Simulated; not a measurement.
## Electronic structure of C in real space

Input

```
crystal:
  lattice:
    - [0.05475, 2.16048, 3.36927]
    - [1.26148, 0.04576, 3.36028]
    - [1.24927, 2.13928, 0.03355]
  atoms:
    - { symbol: C, position: [0.16667, 0.83333, 0.16667] }
    - { symbol: C, position: [0.83333, 0.16667, 0.83333] }
kpoints:
  mp_grid: { grid: [18, 18, 18] }
scf:
  occupations: { method: fermi_dirac, width: 0.05 }
hamiltonian:
  xc: pbesol
  pseudopotentials: { kind: paw }
output:
  forces: true
  stress: true
  eigenvalues: true
  efg: { contact_densities: true }
  write_density: true
  write_potential: true
  elf: true
  volumetric_format: npy
```

Command:

```sh
dft run input.yaml --threads 1 --pin off --max-ram 3072MiB --backend cpu --events-out ev --progress --plain --runs-dir out
```

Below, planes, directions and counts refer to the conventional cell (a = 2.43 Å, b = 2.46 Å, c = 3.54 Å, α = 70.88°, β = 79.88°, γ = 60.87°).

Space group P-1; changed on purpose from its base cell (equal xy, yz and zx shear strains of +2 %, PAW files).

These are results of DFT, PBEsol, PAW with the program's default frozen-core files, scalar-relativistic, not measurements.

In a PAW calculation such maps are meaningful between the atoms, not at the nuclei.

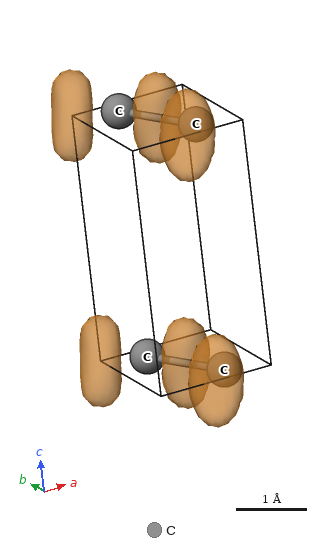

Figure 1. Isosurface of the ELF at 0.8 (orange), seen slightly off an axis. Only the valence region is drawn (cores and ρ < 0.01 e/Å³ removed). Sticks mark near contacts.

Question: Identify the bonds, lone pairs and shells in this picture.

Answer: At this value the surface marks out three regions between bonded C–C atoms (shared pairs), counted in one cell of 2 atoms. Any copies at cell faces, edges or corners count once. Along the contacts the grid gives the following. C–C (1.41 Å): the ELF peaks at about 0.95 between the atoms; localised, covalent bonding.

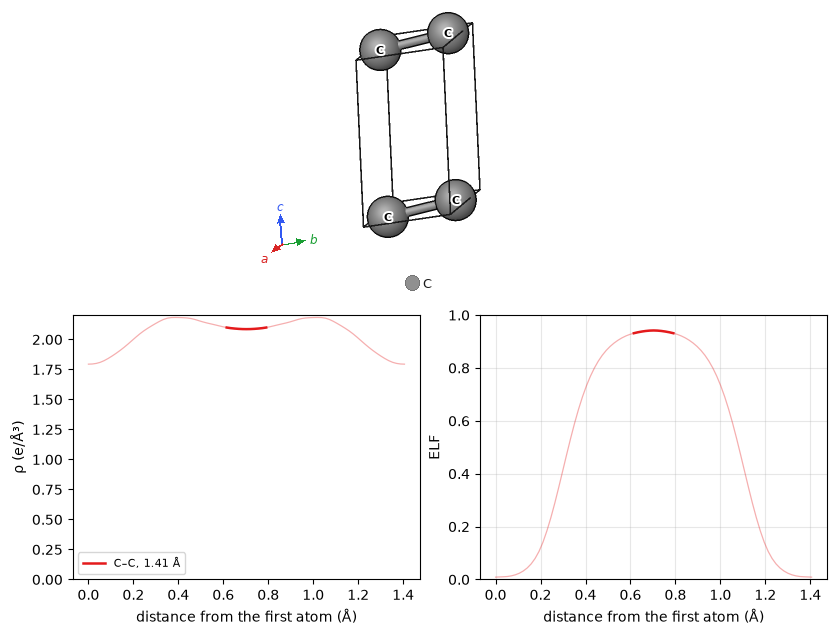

Figure 2. Valence pseudo-density and electron localisation function along straight lines between neighbouring atoms. Thin, pale parts lie inside the atomic spheres. The structure is drawn too.

Question: What kind of bonding do the profiles show?

Answer: C–C (1.41 Å): ρ at the midpoint is about 2.1 e/Å³; the ELF peaks at about 0.95 between the atoms, as expected for localised, covalent bonding.

Run time: the run behind this (2 atoms in its input) needed 38 s of wall time on one thread of Arm Neoverse V2, with a peak memory of 0.71 GiB. The host was shared, so the time is rough. The program was a development build.
